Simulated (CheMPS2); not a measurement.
# DMRG/6-31G run of H3O+ (SMILES [OH3+])

What is the energy change on altering one bond length of H3O+ at DMRG/6-31G? 

Program for the calculation: CheMPS2 1.8.12.

4 further runs of the same task are left out: 2 that didn't finish, 2 set aside as unsound or not needed. Runs told in other sessions of the task aren't counted.

### Step 1. Starting point

H3O+: 4 atoms, total charge +1, spin state singlet. As SMILES, `[OH3+]`. The coordinates come from a PBE0-D4/def2-TZVP relaxation.

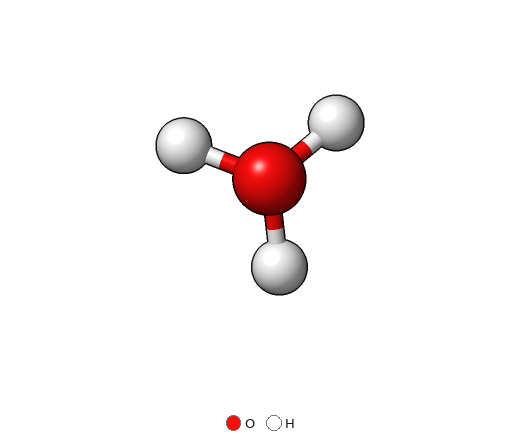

Viewed from a chosen angle; oxygen red, hydrogen white.

### Step 2. The energy at DMRG/6-31G

Input file integrals.py:

```python
from pyscf import ao2mo, cc, dft, gto, mcscf, mp, scf
from pyscf.tools import fcidump

mol = gto.M(atom=[
    ("O", (0.181970, -0.056700, -0.052760)),
    ("H", (0.219060, 0.918440, 0.015140)),
    ("H", (-0.408890, -0.368290, -0.767380)),
    ("H", (0.007860, -0.493450, 0.805020)),
], basis="6-31g", charge=1, verbose=4)
print("basis functions                = %d" % (mol.nao))
mf = scf.RHF(mol)
mf.conv_tol = 1e-10
mf.max_cycle = 200
mf.kernel()
if not mf.converged:
    mf = mf.newton().run(mf.mo_coeff, mf.mo_occ)
print(f"E(HF)                          = {mf.e_tot:.10f}")
# single-reference ladder for comparison
ref = mf
pt = mp.MP2(ref, frozen=1).run()
mycc = cc.CCSD(ref, frozen=1)
mycc.max_cycle = 150
mycc.kernel()
print(f"E(MP2)                         = {pt.e_tot:.10f}")
if mycc.converged:
    print("E(CCSD)                        = %.10f" % (mycc.e_tot))
    print(f"CCSD(T) total energy           = {mycc.e_tot + mycc.ccsd_t():.10f}")
    print("T1                             = %.4f" % (mycc.get_t1_diagnostic()))
# a few density functionals on the same geometry and basis
ks = dft.RKS(mol, xc="lda,vwn5").set(conv_tol=1e-9, verbose=3).run()
if ks.converged:
    print(f"E(SVWN5)                       = {ks.e_tot:.8f}")
ks = dft.RKS(mol, xc="m06l").set(conv_tol=1e-9, verbose=3).run()
if ks.converged:
    print("E(M06-L)                       = %.8f" % (ks.e_tot))
ks = dft.RKS(mol, xc="wb97x").set(conv_tol=1e-9, verbose=3).run()
if ks.converged:
    print(f"E(wB97X)                       = {ks.e_tot:.8f}")
ks = dft.RKS(mol, xc="revpbe").set(conv_tol=1e-9, verbose=3).run()
if ks.converged:
    print("E(revPBE)                      = %.8f" % (ks.e_tot))
# natural orbitals of MP2 give a compact matrix product state
occ_no, mo = mcscf.addons.make_natural_orbitals(mp.MP2(mf, frozen=1).run())
mf.mo_coeff = mo
# FCIDUMP for the DMRG program
cas = mcscf.CASCI(mf, 14, 8)
h1, ecore = cas.get_h1eff()
fcidump.from_integrals("FCIDUMP", h1, cas.get_h2eff(), 14, 8, nuc=ecore, ms=0)
# exact diagonalisation in the same space
ci = mcscf.CASCI(mf, 14, (4, 4))
ci.fix_spin_(ss=0)
ci.fcisolver.conv_tol = 1e-10
ci.fcisolver.max_cycle = 200
ci.kernel()
print(f"exact diagonalisation          = {ci.e_tot:.10f}")
```

Input file dmrg.input:

```
FCIDUMP = FCIDUMP
GROUP = 0
MULTIPLICITY = 1
NELECTRONS = 8
IRREP = 0
EXCITATION = 0
SWEEP_STATES = 12, 25, 50, 100, 100
SWEEP_ENERGY_CONV = 1e-04, 1e-04, 1e-04, 1e-04, 1e-06
SWEEP_MAX_SWEEPS = 2, 3, 3, 4, 6
SWEEP_NOISE_PREFAC = 0.5, 0.05, 0.05, 0.005, 0.0
SWEEP_DVDSON_RTOL = 3e-04, 3e-04, 3e-04, 3e-04, 3e-05
NOCC = 0
NACT = 14
NVIR = 0
MOLCAS_FIEDLER = FALSE
PRINT_CORR = TRUE
TMP_FOLDER = .
```

Started as:

```sh
python integrals.py && chemps2 --file=dmrg.input
```

Log:

```text
$ python integrals.py

[INPUT] verbose = 4
[INPUT] num. atoms = 4
[INPUT] num. electrons = 10
[INPUT] charge = 1
[INPUT] spin (= nelec alpha-beta = 2S) = 0
[INPUT] symmetry False subgroup None
[INPUT] Mole.unit = angstrom
[INPUT] Symbol           X                Y                Z      unit          X                Y                Z       unit  Magmom
[INPUT]  1 O      0.181970000000  -0.056700000000  -0.052760000000 AA    0.343873462887  -0.107147471263  -0.099701950332 Bohr   0.0
[INPUT]  2 H      0.219060000000   0.918440000000   0.015140000000 AA    0.413963404847   1.735600061846   0.028610453526 Bohr   0.0
[INPUT]  3 H     -0.408890000000  -0.368290000000  -0.767380000000 AA   -0.772690115073  -0.695967234416  -1.450138033469 Bohr   0.0
[INPUT]  4 H      0.007860000000  -0.493450000000   0.805020000000 AA    0.014853247339  -0.932485356167   1.521267324797 Bohr   0.0

nuclear repulsion = 13.9563073672582
number of shells = 11
number of NR pGTOs = 34
number of NR cGTOs = 15
basis = 6-31g
ecp = {}
CPU time:         0.45
basis functions                = 15

******** <class 'pyscf.scf.hf.RHF'> ********
method = RHF
initial guess = minao
damping factor = 0
level_shift factor = 0
DIIS = <class 'pyscf.scf.diis.CDIIS'>
diis_start_cycle = 1
diis_space = 8
diis_damp = 0
SCF conv_tol = 1e-10
SCF conv_tol_grad = None
SCF max_cycles = 200
direct_scf = True
direct_scf_tol = 1e-13
chkfile to save SCF result = tmpw4kqhee1
max_memory 1800 MB (current use 108 MB)
Set gradient conv threshold to 1e-05
Initial guess from minao.
init E= -76.5916166554432
  HOMO = -0.537370321205832  LUMO = 0.069517477107411  gap/eV = 16.51426
cycle= 1 E= -76.2490759380412  delta_E= 0.343  |g|= 0.245  |ddm|= 1.33
  HOMO = -0.967717673894391  LUMO = -0.131233915258137  gap/eV = 22.76188
cycle= 2 E= -76.2675975265805  delta_E= -0.0185  |g|= 0.0594  |ddm|= 0.294
  HOMO = -0.936988332665758  LUMO = -0.116954820981473  gap/eV = 22.31425
cycle= 3 E= -76.2683685443843  delta_E= -0.000771  |g|= 0.028  |ddm|= 0.0648
  HOMO = -0.947930327585818  LUMO = -0.11866235415423  gap/eV = 22.56553
cycle= 4 E= -76.2685126201609  delta_E= -0.000144  |g|= 0.00249  |ddm|= 0.016
  HOMO = -0.948464807747942  LUMO = -0.118782092204257  gap/eV = 22.57682
cycle= 5 E= -76.2685166224546  delta_E= -4e-06  |g|= 0.000658  |ddm|= 0.00398
  HOMO = -0.948620504865268  LUMO = -0.118797103339187  gap/eV = 22.58064
cycle= 6 E= -76.2685169393899  delta_E= -3.17e-07  |g|= 5.13e-05  |ddm|= 0.00147
  HOMO = -0.948624371887696  LUMO = -0.118796950584125  gap/eV = 22.58075
cycle= 7 E= -76.2685169407435  delta_E= -1.35e-09  |g|= 6.87e-06  |ddm|= 0.00011
  HOMO = -0.948621327326495  LUMO = -0.118795806317707  gap/eV = 22.58070
cycle= 8 E= -76.268516940759  delta_E= -1.56e-11  |g|= 7.92e-07  |ddm|= 8.83e-06
  HOMO = -0.94862156417319  LUMO = -0.118795944198272  gap/eV = 22.58071
Extra cycle  E= -76.2685169407595  delta_E= -4.26e-13  |g|= 3.96e-07  |ddm|= 9.4e-07
converged SCF energy = -76.2685169407595
E(HF)                          = -76.2685169408

******** <class 'pyscf.mp.mp2.RMP2'> ********
nocc = 4, nmo = 14
frozen orbitals 1
max_memory 1800 MB (current use 123 MB)
E(RMP2) = -76.397710532532  E_corr = -0.129193591772497
E(SCS-RMP2) = -76.3982157063842  E_corr = -0.129698765624733
E_corr(same-spin) = -0.0292310128872267
E_corr(oppo-spin) = -0.0999625788852698

******** <class 'pyscf.cc.ccsd.CCSD'> ********
CC2 = 0
CCSD nocc = 4, nmo = 14
frozen orbitals 1
max_cycle = 150
direct = 0
conv_tol = 1e-07
conv_tol_normt = 1e-05
diis_space = 6
diis_start_cycle = 0
diis_start_energy_diff = 1e+09
max_memory 1800 MB (current use 123 MB)
Init t2, MP2 energy = -76.39771053837  E_corr(MP2) -0.129193597610525
Init E_corr(CCSD) = -0.129193597610565
cycle = 1  E_corr(CCSD) = -0.132543468144918  dE = -0.00334987053  norm(t1,t2) = 0.0232573
cycle = 2  E_corr(CCSD) = -0.135537807816331  dE = -0.00299433967  norm(t1,t2) = 0.0083549
cycle = 3  E_corr(CCSD) = -0.137037874776054  dE = -0.00150006696  norm(t1,t2) = 0.0033742
cycle = 4  E_corr(CCSD) = -0.137125367503328  dE = -8.74927273e-05  norm(t1,t2) = 0.000436239
cycle = 5  E_corr(CCSD) = -0.137116827241875  dE = 8.54026145e-06  norm(t1,t2) = 0.00015575
cycle = 6  E_corr(CCSD) = -0.137117224064494  dE = -3.96822619e-07  norm(t1,t2) = 3.89669e-05
cycle = 7  E_corr(CCSD) = -0.137117269896634  dE = -4.58321399e-08  norm(t1,t2) = 9.26639e-06
CCSD converged
E(CCSD) = -76.4056342106561  E_corr = -0.1371172698966336
E(MP2)                         = -76.3977105325
E(CCSD)                        = -76.4056342107
CCSD(T) correction = -0.00103550540797115
CCSD(T) total energy           = -76.4066697161
T1                             = 0.0073
radial grids:
    Treutler-Ahlrichs [JCP 102, 346 (1995); DOI:10.1063/1.469408] (M4) radial grids

becke partition: Becke, JCP 88, 2547 (1988); DOI:10.1063/1.454033
pruning grids: <function nwchem_prune at 0x72c404593a60>
grids dens level: 3
symmetrized grids: False
atomic radii adjust function: <function treutler_atomic_radii_adjust at 0x72c4007d4040>
tot grids = 43512
converged SCF energy = -76.1049333054759
E(SVWN5)                       = -76.10493331
radial grids:
    Treutler-Ahlrichs [JCP 102, 346 (1995); DOI:10.1063/1.469408] (M4) radial grids

becke partition: Becke, JCP 88, 2547 (1988); DOI:10.1063/1.454033
pruning grids: <function nwchem_prune at 0x72c404593a60>
grids dens level: 3
symmetrized grids: False
atomic radii adjust function: <function treutler_atomic_radii_adjust at 0x72c4007d4040>
tot grids = 43512
converged SCF energy = -76.6639916578518
E(M06-L)                       = -76.66399166
radial grids:
    Treutler-Ahlrichs [JCP 102, 346 (1995); DOI:10.1063/1.469408] (M4) radial grids

[... 17 lines left out ...]
converged SCF energy = -76.6483490552551
[... 32 lines left out ...]
CASCI converged
[... 64 lines left out ...]
***     Maximum discarded weight = 0
[... 29 lines left out ...]
***     Maximum discarded weight = 0.00171523255479115
[... 7 lines left out ...]
***     Maximum discarded weight = 0.00252575113743334
[... 6 lines left out ...]
***     Maximum discarded weight = 0.00393627013639802
[... 13 lines left out ...]
***     Minimum energy           = -76.3658573451311
[... 6 lines left out ...]
***     Minimum energy           = -76.3990751828853
[... 7 lines left out ...]
***     Minimum energy           = -76.4005728591261
[... 6 lines left out ...]
***     Minimum energy           = -76.4005818561505
[... 7 lines left out ...]
***     Minimum energy           = -76.4006577449706
[... 6 lines left out ...]
***     Minimum energy           = -76.4006662804407
[... 8 lines left out ...]
***     Maximum discarded weight during the last sweep     = 0.000176876040359053
[... 6 lines left out ...]
***     Maximum discarded weight = 1.62404233738953e-05
[... 6 lines left out ...]
***     Maximum discarded weight = 1.81147646985307e-05
[... 7 lines left out ...]
***     Maximum discarded weight = 4.08127422742679e-05
[... 6 lines left out ...]
***     Maximum discarded weight = 4.07200642795654e-05
[... 7 lines left out ...]
***     Maximum discarded weight = 4.4530862138715e-05
[... 6 lines left out ...]
***     Maximum discarded weight = 4.45512673692024e-05
[... 13 lines left out ...]
***     Minimum energy           = -76.4065003296272
[... 6 lines left out ...]
***     Minimum energy           = -76.4069248919948
[... 7 lines left out ...]
***     Minimum energy           = -76.4070171981249
[... 6 lines left out ...]
***     Minimum energy           = -76.407016996215
[... 8 lines left out ...]
***     Maximum discarded weight during the last sweep     = 1.38369856865021e-05
[... 6 lines left out ...]
***     Maximum discarded weight = 1.40922274509644e-05
[... 6 lines left out ...]
***     Maximum discarded weight = 1.40980547991159e-05
[... 7 lines left out ...]
***     Maximum discarded weight = 1.43198479352163e-05
[... 6 lines left out ...]
***     Maximum discarded weight = 1.43259265672574e-05
[... 7 lines left out ...]
***     Maximum discarded weight = 1.43810397061284e-05
[... 6 lines left out ...]
***     Maximum discarded weight = 1.43781256584019e-05
[... 6 lines left out ...]
***     Minimum energy encountered during the last sweep   = -76.4070302375996
***     Maximum discarded weight during the last sweep     = 1.43781256584019e-05
******************************************************************
********************************************
***  2-RDM and Correlations calculation  ***
********************************************
   N(N-1)                     = 56
   Double trace of DMRG 2-RDM = 56
   Econst + 0.5 * trace(2DM-A * Ham) = -76.4069486137446
   NOON of irrep A = [ 1.9871441088906 , 1.97925900418333 , 1.97217588239073 , 1.97217071850438 , 0.0236079071069233 , 0.0235820910995415 , 0.0207514631471439 , 0.0141672374652153 , 0.00245923156499515 , 0.00244813430176844 , 0.00159904204788847 , 0.000245919979406808 , 0.000242738063943058 , 0.000146521254139827 ].
   Single-orbital entropies (Hamiltonian index order is used!) = [ 0.0750656480329328 , 0.103762578028146 , 0.127450529183947 , 0.127462616158846 , 0.112489639070765 , 0.112440322170443 , 0.100418789435352 , 0.0831683902426833 , 0.0183641281671333 , 0.0184120848518098 , 0.0125307378014047 , 0.00319552552246985 , 0.00319408666645071 , 0.0020988089571559 ].
   Idistance(0) = 0.807422693098483
   Idistance(1) = 2.73815800423186
   Idistance(2) = 12.7789340951746
***************************************************
***  Timing information 2-RDM and Correlations  ***
***************************************************
***     Elapsed wall time        = 0.402222 seconds
***************************************************
--------------------------------------------------------
Spin correlation function = 4 * ( < S_i^z S_j^z > - < S_i^z > * < S_j^z > )
Hamiltonian index order is used!

   Columns 1 to 8

    0.010266   -0.001988   -0.002696   -0.002692    0.001048    0.001046    0.000821   -0.005540
   -0.001988    0.013129   -0.002267   -0.002266    0.001121    0.001118   -0.009239    0.000710
   -0.002696   -0.002267    0.014989   -0.003332    0.001067   -0.008924    0.001241    0.000890
[... 10 lines of this table left out ...]
   -0.000028   -0.000053    0.000005    0.000006   -0.000009   -0.000010   -0.000014   -0.000029

   Columns 9 to 14

   -0.000011   -0.000012   -0.000121   -0.000048   -0.000048   -0.000028
   -0.000137   -0.000139   -0.000006    0.000008    0.000007   -0.000053
   -0.000469   -0.000275   -0.000110   -0.000119    0.000000    0.000005
[... 10 lines of this table left out ...]
   -0.000003   -0.000003   -0.000005   -0.000018   -0.000018    0.000179

--------------------------------------------------------
Spin-flip correlation function = < S_i^+ S_j^- > + < S_i^- S_j^+ >
Hamiltonian index order is used!

   Columns 1 to 8

    0.010266   -0.001988   -0.002696   -0.002692    0.001048    0.001046    0.000821   -0.005540
   -0.001988    0.013129   -0.002267   -0.002266    0.001121    0.001118   -0.009239    0.000710
   -0.002696   -0.002267    0.014989   -0.003332    0.001067   -0.008924    0.001241    0.000890
[... 10 lines of this table left out ...]
   -0.000028   -0.000053    0.000005    0.000006   -0.000009   -0.000010   -0.000014   -0.000029

   Columns 9 to 14

   -0.000011   -0.000012   -0.000121   -0.000048   -0.000048   -0.000028
   -0.000137   -0.000139   -0.000006    0.000008    0.000007   -0.000053
   -0.000469   -0.000275   -0.000110   -0.000119    0.000000    0.000005
[... 10 lines of this table left out ...]
   -0.000003   -0.000003   -0.000005   -0.000018   -0.000018    0.000179

--------------------------------------------------------
Density correlation function = < n_i n_j > - < n_i > * < n_j >
Hamiltonian index order is used!

   Columns 1 to 8

    0.015783    0.002961    0.003773    0.003779   -0.004650   -0.004631   -0.003509   -0.012251
    0.002961    0.027768    0.005323    0.005333   -0.005480   -0.005464   -0.023505   -0.004936
    0.003773    0.005323    0.040292    0.006352   -0.006365   -0.030436   -0.006226   -0.006643
[... 10 lines of this table left out ...]
   -0.000056   -0.000138   -0.000098   -0.000097    0.000012    0.000012    0.000015    0.000028

   Columns 9 to 14

   -0.000264   -0.000271   -0.000459   -0.000102   -0.000101   -0.000056
   -0.000538   -0.000543   -0.000706   -0.000038   -0.000036   -0.000138
   -0.001503   -0.002941   -0.001081   -0.000337   -0.000110   -0.000098
[... 10 lines of this table left out ...]
    0.000003    0.000003    0.000006    0.000023    0.000022    0.000264

--------------------------------------------------------
Singlet diradical correlation function = < d_i,up d_j,down > + < d_i,down d_j,up > - < d_i,up > * < d_j,down > - < d_i,down > * < d_j,up >
Hamiltonian index order is used!

   Columns 1 to 8

   -0.000053    0.002399    0.003145    0.003140    0.001179    0.001180    0.001009    0.007221
    0.002399   -0.000086    0.003598    0.003595    0.001769    0.001770    0.010293    0.001061
    0.003145    0.003598   -0.000112    0.004611    0.001916    0.010717    0.001758    0.001463
[... 10 lines of this table left out ...]
    0.000038    0.000061    0.000016    0.000016    0.000011    0.000012    0.000015    0.000028

   Columns 9 to 14

    0.000099    0.000102    0.000233    0.000071    0.000070    0.000038
    0.000269    0.000272    0.000178    0.000012    0.000011    0.000061
    0.000649    0.000735    0.000278    0.000158    0.000037    0.000016
[... 10 lines of this table left out ...]
    0.000003    0.000003    0.000006    0.000021    0.000020   -0.000000

--------------------------------------------------------
Two-orbital mutual information = 0.5 * ( s1(i) + s1(j) - s2(i,j) ) * ( 1 - delta(i,j) )
Hamiltonian index order is used!

   Columns 1 to 8

    0           0.004954    0.006782    0.006686    0.006529    0.006516    0.004387    0.028618
    0.004954    0           0.008134    0.008026    0.007426    0.007421    0.050576    0.006235
    0.006782    0.008134    0           0.010161    0.007844    0.058793    0.007851    0.008215
[... 10 lines of this table left out ...]
    0.000157    0.000420    0.000108    0.000107    0.000044    0.000044    0.000073    0.000126

   Columns 9 to 14

    0.000287    0.000293    0.000642    0.000157    0.000155    0.000157
    0.000595    0.000599    0.001089    0.000030    0.000029    0.000420
    0.002084    0.004834    0.001289    0.001069    0.000176    0.000108
[... 10 lines of this table left out ...]
    0.000031    0.000030    0.000060    0.000077    0.000078    0

--------------------------------------------------------
```

It took 27 s on 1 thread of INTEL XEON PLATINUM 8581C at 2.10GHz (Emerald Rapids), shared host; peak memory 0.34 GiB.

(Part 1 of 2 ends here.)
